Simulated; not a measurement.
**Si: density, localisation and related maps**

```yaml
crystal:
  lattice:
    - [4.74274, 0.00000, 0.00000]
    - [0.00000, 4.74274, 0.00000]
    - [0.00000, 0.00000, 2.65853]
  atoms:
    - { symbol: Si, position: [0.00000, 0.00000, 0.50000] }
    - { symbol: Si, position: [0.50000, 0.50000, 0.00000] }
    - { symbol: Si, position: [0.50000, 0.00000, 0.25000] }
    - { symbol: Si, position: [0.00000, 0.50000, 0.75000] }
```

Space group I4₁/amd; a structure from a database of computed crystals, not necessarily the ambient phase; computed pressure about 3 GPa in this cell.

Computed with Kohn-Sham DFT of a periodic cell, PBE, built-in PAW.

Core electrons are frozen (PAW), and the valence fields are smoothed inside the atomic spheres.

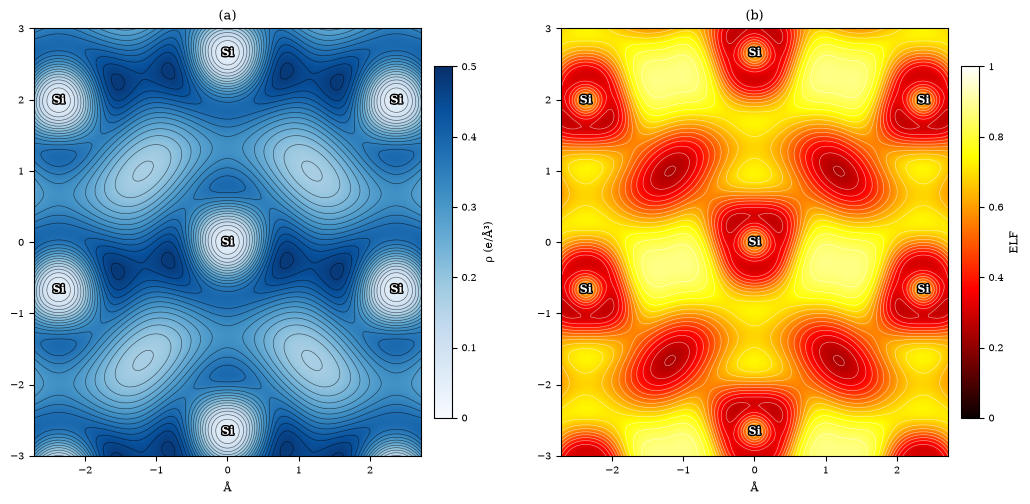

Figure 1. (a) valence pseudo-density; (b) ELF on the (010) plane of the conventional cell.

Q: Interpret the plot.

A: The section cuts through Si sites.
Si–Si (2.46 Å): the density is about 0.45 e/Å³ at the midpoint; the ELF peaks at about 0.90 between the atoms: a shared electron pair.
Between the atoms the lowest density in this plane is 0.17 e/Å³.

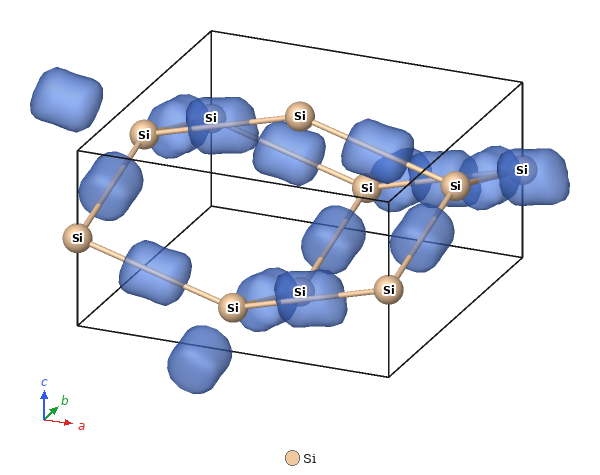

Figure 2. Isosurface of the electron localisation function at 0.8 (blue), seen at an oblique angle. Core shells and regions of very low density are left out. Sticks mark near contacts.

Q: Identify the bonds, lone pairs and shells in this picture.

A: At this value the surface marks out eight regions between bonded Si–Si atoms (shared pairs), counted in one cell of 4 atoms. Any copies at cell faces, edges or corners count once.

The PBE single point behind this (2 atoms in its input) took 0.48 s (wall time) on 2 threads of AMD EPYC 9R45 (Zen 5), with a peak memory of 0.37 GiB. Launch command: `dft run input.yaml --threads 2 --pin off --max-ram 5632MiB --backend cpu --events-out ev --progress --plain --runs-dir out`. The host was shared with other jobs. The program was a development build.
